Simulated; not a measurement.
**FH3NSSi radical: one molecule under many settings**

How do the results and run time of FH3NSSi radical respond when the settings are drawn wide?

The runs use an electronic-structure code, Gaussian basis; the settings change from run to run.

## 1. The molecule

An earlier PBE0-D4 in a triple-zeta def2 set relaxation fixed the geometry.

SMILES `N[SiH](F)[S]`, 7 atoms, charge 0, spin multiplicity 2.

Atoms are counted from 1 here; the program's logs count them from 0.

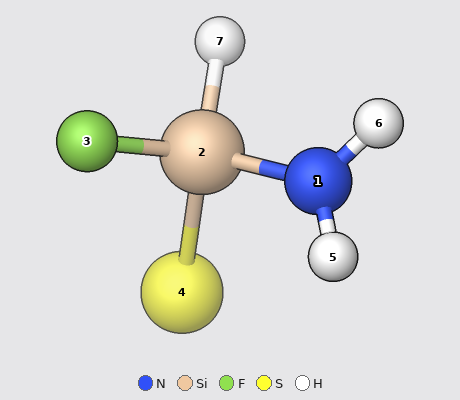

The structure; nitrogen blue, silicon light orange, fluorine green, sulfur yellow, hydrogen white; atoms are numbered from 1 in the order of the file.

## 2. B97M-V/cc-pVDZ

This run has restricted open-shell orbitals, the search for lower states set to off.

Input file in.yaml:

```yaml
crystal:
  periodic: [false, false, false]
  atoms:
    - {symbol: N, position_ang: [-0.931563, -0.466693, -0.129215]}
    - {symbol: Si, position_ang: [0.601168, 0.184839, 0.167153]}
    - {symbol: F, position_ang: [0.685540, 1.172605, 1.418661]}
    - {symbol: S, position_ang: [1.058503, 1.337297, -1.537904]}
    - {symbol: H, position_ang: [-1.701023, 0.066075, -0.498041]}
    - {symbol: H, position_ang: [-1.164183, -1.425509, 0.066359]}
    - {symbol: H, position_ang: [1.512859, -0.936614, 0.467387]}
basis:
  gaussian: {orbitals: cc-pVDZ}
magnetization: {spin_polarized: false, initial_magnetization: 1}
hamiltonian: {xc: {name: B97M-V}}
scf: {lower_state_search: off}
```

Started as:

```bash
$ dft run in.yaml --threads 4 --pin off --events-out ev --progress --plain --max-ram 10444MiB
```

The log of the run:

```text
Functional definition: B97M-V
  name "B97M-V"
  cite "Mardirossian & Head-Gordon, J. Chem. Phys. 142, 074111 (2015) doi:10.1063/1.4907719"
  cite "Becke, J. Chem. Phys. 107, 8554 (1997) doi:10.1063/1.475007"
  cite "Vydrov & Van Voorhis, J. Chem. Phys. 133, 244103 (2010) doi:10.1063/1.3521275"
  # Of w^i u^j: cxij and so on, Table III.
  parameter cx00 = 1.000
  parameter cx01 = 1.308
  parameter cx02 = 1.901
  parameter cx10 = 0.416
  parameter cx11 = 3.070
  parameter css00 = 1.000
  parameter css02 = -1.855
  parameter css10 = -5.668
  parameter css32 = -20.497
  parameter css42 = -20.364
  parameter cos00 = 1.000
  parameter cos01 = 1.573
  parameter cos03 = -6.298
  parameter cos10 = 2.535
  parameter cos32 = -6.427
  parameter b = 6.0
  parameter c = 0.01
  gx(w, u) = cx00 + cx01*u + cx02*u^2 + (cx10 + cx11*u)*w
  gss(w, u) = css00 + css02*u^2 + css10*w + (css32*w^3 + css42*w^4)*u^2
  gos(w, u) = cos00 + cos01*u + cos03*u^3 + cos10*w + cos32*w^3*u^2
  exchange = spin_sum(e_x_unif_s*gx(b97_w, b97_u_x))
  correlation = spin_sum(e_c_pw_mod_same_spin*gss(b97_w, b97_u_same))
      + integral(e_c_pw_mod_opposite_spin*gos(b97_w_opposite, b97_u_opposite)) + vv10(b, c)
these checks for a lower state are left out or cut short: stability, starts, cluster_reference, orbital_swaps, neighbouring_geometries, increment
997 factors; their error is unknown
mean field evaluation 1: about -22958.3472 eV, gradient 5.8e1 eV
mean field evaluation 2: about -22934.4196 eV, gradient 1.0e2 eV
mean field evaluation 4: about -22964.5723 eV, gradient 8.5e0 eV
mean field evaluation 8: about -22964.7556 eV, gradient 6.0e-2 eV
mean field evaluation 16: about -22964.7215 eV, gradient 2.2e-4 eV
mean field -22964.72149939 eV, -843.9379490552 hartree, gradient 7.1e-6 eV, S^2 0.750000; 0 other end points of the search recorded, 0 dependent functions left out
reference -22964.72154455 eV, -843.9379507149 hartree; 25, 24 occupied and 54, 55 virtual orbitals, 997 factors
Total energy: -22964.72154455 eV, -843.9379507149 hartree
Checks for a lower state left out: stability, starts, cluster_reference, orbital_swaps, neighbouring_geometries, increment
```

Wall time 1.1 s (4 threads of Intel Xeon 6975P-C, shared host).

## 3. r2SCANh/def2-TZVP

Set apart from the defaults: charge -1, multiplicity 1, atoms shaken by 0.03 Å, density fitting with def2-universal-jkfit.

Input file in.yaml:

```yaml
crystal:
  periodic: [false, false, false]
  atoms:
    - {symbol: N, position_ang: [-0.960749, -0.426190, -0.132785]}
    - {symbol: Si, position_ang: [0.629480, 0.160296, 0.180462]}
    - {symbol: F, position_ang: [0.677708, 1.130393, 1.419184]}
    - {symbol: S, position_ang: [1.047808, 1.371284, -1.521872]}
    - {symbol: H, position_ang: [-1.732763, 0.074463, -0.510358]}
    - {symbol: H, position_ang: [-1.147873, -1.410262, 0.067893]}
    - {symbol: H, position_ang: [1.542704, -0.908956, 0.479805]}
basis:
  gaussian: {orbitals: def2-TZVP, fitting: {mean_field: def2-universal-jkfit}}
total_charge: -1
hamiltonian: {xc: {name: r2SCANh}}
output: {forces: true}
```

Launched as before.

The log of the run:

```text
Functional definition: r2SCANh
  name "r2SCANh"
  cite "Bursch, Neugebauer, Ehlert & Grimme, J. Chem. Phys. 156, 134105 (2022) doi:10.1063/5.0086040"
  cite "Furness, Kaplan, Ning, Perdew & Sun, J. Phys. Chem. Lett. 11, 8208 (2020) doi:10.1021/acs.jpclett.0c02405"
  cite "Furness, Kaplan, Ning, Perdew & Sun, J. Phys. Chem. Lett. 11, 9248 (2020) doi:10.1021/acs.jpclett.0c03077"
  parent r2scan
  parameter a = 0.1
  parameter k0 = 0.174
  parameter k1 = 0.065
  parameter a1 = 4.9479
  exchange = (1 - a)*r2scan_x(k0 = k0, k1 = k1, a1 = a1) + a*exact_x
  correlation = r2scan_c
464 factors; integrals over basis functions are off by at most 1.6e0 eV
mean field evaluation 1: about -22968.0764 eV, gradient 4.5e1 eV
mean field evaluation 2: about -22962.1958 eV, gradient 6.7e1 eV
mean field evaluation 4: about -22972.2801 eV, gradient 2.6e0 eV
mean field evaluation 8: about -22972.2894 eV, gradient 4.8e-2 eV
mean field evaluation 16: about -22972.2894 eV, gradient 2.5e-5 eV
mean field -22972.28944515 eV, -844.2160659323 hartree, gradient 2.5e-5 eV, S^2 0.000000; 0 other end points of the search recorded, 0 dependent functions left out
the calculation of the forces begins
reference -22972.28945476 eV, -844.2160662854 hartree; 25, 25 occupied and 129, 129 virtual orbitals, 464 factors
Total energy: -22972.28945476 eV, -844.2160662854 hartree
Atom 0 at    -0.960749    -0.426190    -0.132785 Å, force     0.428141    -2.017132     1.470410 eV/Å
Atom 1 at     0.629480     0.160296     0.180462 Å, force    -0.547667     2.631317    -4.582743 eV/Å
Atom 2 at     0.677708     1.130393     1.419184 Å, force    -0.067524     0.376559     1.897335 eV/Å
Atom 3 at     1.047808     1.371284    -1.521872 Å, force     0.208360    -0.886672     1.139837 eV/Å
Atom 4 at    -1.732763     0.074463    -0.510358 Å, force     0.022292     0.275504    -0.292906 eV/Å
Atom 5 at    -1.147873    -1.410262     0.067893 Å, force    -0.284114     0.644710    -0.095903 eV/Å
Atom 6 at     1.542704    -0.908956     0.479805 Å, force     0.240512    -1.024286     0.463971 eV/Å
Dipole moment:    -0.611629    -0.735561     0.734939 e Å
```

Wall time 1.1 s (4 threads of Intel Xeon 6975P-C, shared host).

Largest force 5.313 eV/Å.

## 4. PBE0-DH/cc-pVDZ

Set apart from the defaults: charge +1, multiplicity 1, atoms shaken by 0.03 Å, high accuracy, the search for lower states set to light.

Input file in.yaml:

```yaml
crystal:
  periodic: [false, false, false]
  atoms:
    - {symbol: N, position_ang: [-0.962066, -0.523877, -0.152467]}
    - {symbol: Si, position_ang: [0.557948, 0.164329, 0.142373]}
    - {symbol: F, position_ang: [0.678486, 1.191771, 1.341650]}
    - {symbol: S, position_ang: [1.030219, 1.323405, -1.522911]}
    - {symbol: H, position_ang: [-1.670133, 0.041539, -0.508159]}
    - {symbol: H, position_ang: [-1.141422, -1.423313, 0.074165]}
    - {symbol: H, position_ang: [1.477795, -0.910122, 0.422566]}
basis:
  gaussian: {orbitals: cc-pVDZ}
total_charge: 1
hamiltonian: {xc: {name: PBE0-DH}}
accuracy: high
scf: {lower_state_search: light}
```

The command is unchanged.

The log of the run:

```text
Functional definition: PBE0-DH
  name "PBE0-DH"
  cite "Brémond & Adamo, J. Chem. Phys. 135, 024106 (2011) doi:10.1063/1.3604569"
  cite "Perdew, Burke & Ernzerhof, Phys. Rev. Lett. 77, 3865 (1996) doi:10.1103/PhysRevLett.77.3865"
  parameter a = 1/2
  parameter c = 1/8
  exchange = (1 - a)*pbe_x + a*exact_x
  correlation = (1 - c)*pbe_c + c*(mp2_os + mp2_ss)
1786 factors; integrals over basis functions are off by at most 3.8e-9 eV
mean field evaluation 1: about -22932.4091 eV, gradient 7.5e1 eV
mean field evaluation 2: about -22932.7340 eV, gradient 7.5e1 eV
mean field evaluation 4: about -22940.2822 eV, gradient 3.1e1 eV
mean field evaluation 8: about -22943.5020 eV, gradient 2.6e0 eV
mean field evaluation 16: about -22943.8361 eV, gradient 6.7e-1 eV
mean field evaluation 32: about -22943.9665 eV, gradient 1.0e-7 eV
mean field -22943.96646557 eV, -843.1752156305 hartree, gradient 9.4e-9 eV, S^2 0.000000; 2 other end points of the search recorded, 0 dependent functions left out; unrestricted orbitals would lower it
12 core orbitals not correlated: weight in the atoms' cores, before any rotation towards them, 1.000 or more for the frozen orbitals, at most 0.000 for the correlated occupied ones
reference -22943.96646708 eV, -843.1752156862 hartree; 12, 12 occupied and 55, 55 virtual orbitals, 1786 factors
second order -20.11402621 eV of doubles, -0.00000000 eV of singles
Total energy: -22946.48072036 eV, -843.2676127899 hartree
```

Run time: 2.2 s. Hardware: 4 threads of Intel Xeon 6975P-C, shared host.

## 5. wB97M-V/6-31G

Input file in.yaml:

```yaml
crystal:
  periodic: [false, false, false]
  atoms:
    - {symbol: N, position_ang: [-0.931563, -0.466693, -0.129215]}
    - {symbol: Si, position_ang: [0.601168, 0.184839, 0.167153]}
    - {symbol: F, position_ang: [0.685540, 1.172605, 1.418661]}
    - {symbol: S, position_ang: [1.058503, 1.337297, -1.537904]}
    - {symbol: H, position_ang: [-1.701023, 0.066075, -0.498041]}
    - {symbol: H, position_ang: [-1.164183, -1.425509, 0.066359]}
    - {symbol: H, position_ang: [1.512859, -0.936614, 0.467387]}
basis:
  gaussian: {orbitals: 6-31G}
magnetization: {spin_polarized: true, initial_magnetization: 1}
hamiltonian: {xc: {name: wB97M-V}}
```

Launched as before.

The log of the run:

```text
Functional definition: wB97M-V
  name "wB97M-V"
  cite "Mardirossian & Head-Gordon, J. Chem. Phys. 144, 214110 (2016) doi:10.1063/1.4952647"
  cite "Becke, J. Chem. Phys. 107, 8554 (1997) doi:10.1063/1.475007"
  cite "Vydrov & Van Voorhis, J. Chem. Phys. 133, 244103 (2010) doi:10.1063/1.3521275"
  # Of w^i u^j: cxij and so on, Table III.
  parameter omega = 0.3/bohr
  parameter cx = 0.15
  parameter cx01 = 1.007
  parameter cx10 = 0.259
  parameter css00 = 0.443
  parameter css04 = -1.437
  parameter css10 = -4.535
  parameter css20 = -3.390
  parameter css43 = 4.278
  parameter cos00 = 1.000
  parameter cos10 = 1.358
  parameter cos20 = 2.924
  parameter cos21 = -8.812
  parameter cos60 = -1.390
  parameter cos61 = 9.142
  parameter b = 6.0
  parameter c = 0.01
  gx(w, u) = 1 - cx + cx01*u + cx10*w
  gss(w, u) = css00 + css04*u^4 + css10*w + css20*w^2 + css43*w^4*u^3
  gos(w, u) = cos00 + cos10*w + (cos20 + cos21*u)*w^2 + (cos60 + cos61*u)*w^6
  exchange = spin_sum(e_x_unif_sr(omega)*gx(b97_w, b97_u_x)) + cx*exact_x_sr(omega) + exact_x_lr(omega)
  correlation = spin_sum(e_c_pw_mod_same_spin*gss(b97_w, b97_u_same))
      + integral(e_c_pw_mod_opposite_spin*gos(b97_w_opposite, b97_u_opposite)) + vv10(b, c)
583 factors; integrals over basis functions are off by at most 2.4e-4 eV
225 factors; integrals over basis functions are off by at most 3.6e-6 eV
mean field evaluation 1: about -22959.8440 eV, gradient 3.3e1 eV
mean field evaluation 2: about -22960.3222 eV, gradient 3.3e1 eV
mean field evaluation 4: about -22964.1124 eV, gradient 8.3e-1 eV
mean field evaluation 8: about -22964.1959 eV, gradient 2.3e-1 eV
mean field evaluation 16: about -22964.2363 eV, gradient 1.4e-1 eV
mean field evaluation 32: about -22964.2356 eV, gradient 3.4e-1 eV
mean field -22964.25063101 eV, -843.9206449614 hartree, gradient 2.3e-6 eV, S^2 0.751459; 2 other end points of the search recorded, 0 dependent functions left out
reference -22964.25066962 eV, -843.9206463802 hartree; 25, 24 occupied and 25, 26 virtual orbitals, 583 factors
Total energy: -22964.25066962 eV, -843.9206463802 hartree
```

Wall time 3.5 s (4 threads of Intel Xeon 6975P-C, shared host).

⟨S²⟩ 0.751.

## 6. HSE06/ANO-RCC-VTZP

Set apart from the defaults: restricted open-shell orbitals, a grid of angular degree 47, D4 dispersion.

in.yaml: that of step 5 with these lines changed.

```diff
@@ -11,4 +11,4 @@
 basis:
-  gaussian: {orbitals: 6-31G}
-magnetization: {spin_polarized: true, initial_magnetization: 1}
-hamiltonian: {xc: {name: wB97M-V}}
+  gaussian: {orbitals: ANO-RCC-VTZP, final_grid: {core_spheres: 20, valence_spheres: 16, degree: 47}}
+magnetization: {spin_polarized: false, initial_magnetization: 1}
+hamiltonian: {xc: {name: HSE06}, dispersion: d4}
```

Same command.

The log of the run:

```text
Functional definition: HSE06
  name "HSE06"
  cite "Heyd, Scuseria & Ernzerhof, J. Chem. Phys. 118, 8207 (2003) doi:10.1063/1.1564060"
  cite "Krukau, Vydrov, Izmaylov & Scuseria, J. Chem. Phys. 125, 224106 (2006) doi:10.1063/1.2404663"
  cite "Heyd & Scuseria, J. Chem. Phys. 120, 7274 (2004) doi:10.1063/1.1668634"
  cite "Ernzerhof & Perdew, J. Chem. Phys. 109, 3313 (1998) doi:10.1063/1.476928"
  cite "Perdew, Burke & Ernzerhof, Phys. Rev. Lett. 77, 3865 (1996) doi:10.1103/PhysRevLett.77.3865"
  parent pbe
  parameter a = 0.25
  parameter omega = 0.11/bohr
  # The whole range is PBE's own exchange, as in plane waves. The composition of these papers is wPBEh.
  exchange = pbe_x - a*pbe_x_sr(omega) + a*exact_x_sr(omega)
  correlation = pbe_c
1344 factors; their error is unknown
91 factors; integrals over basis functions are off by at most 4.4e-6 eV
mean field evaluation 1: about -23003.7166 eV, gradient 6.5e1 eV
mean field evaluation 2: about -22977.9255 eV, gradient 1.1e2 eV
mean field evaluation 4: about -23011.0936 eV, gradient 9.5e0 eV
mean field evaluation 8: about -23011.2821 eV, gradient 8.8e-2 eV
mean field evaluation 16: about -23011.4575 eV, gradient 5.7e-4 eV
mean field evaluation 32: about -23011.4575 eV, gradient 3.7e-6 eV
mean field -23011.45747307 eV, -845.6554644091 hartree, gradient 3.7e-6 eV, S^2 0.750000; 2 other end points of the search recorded, 0 dependent functions left out
reference -23011.45753200 eV, -845.6554665747 hartree; 25, 24 occupied and 145, 146 virtual orbitals, 1344 factors
Total energy: -23011.57918211 eV, -845.6599371340 hartree
Relativity: scalar
```

Wall time 8.5 s (4 threads of Intel Xeon 6975P-C, shared host); peak memory 0.91 GiB.

[end of part 1 of 2]
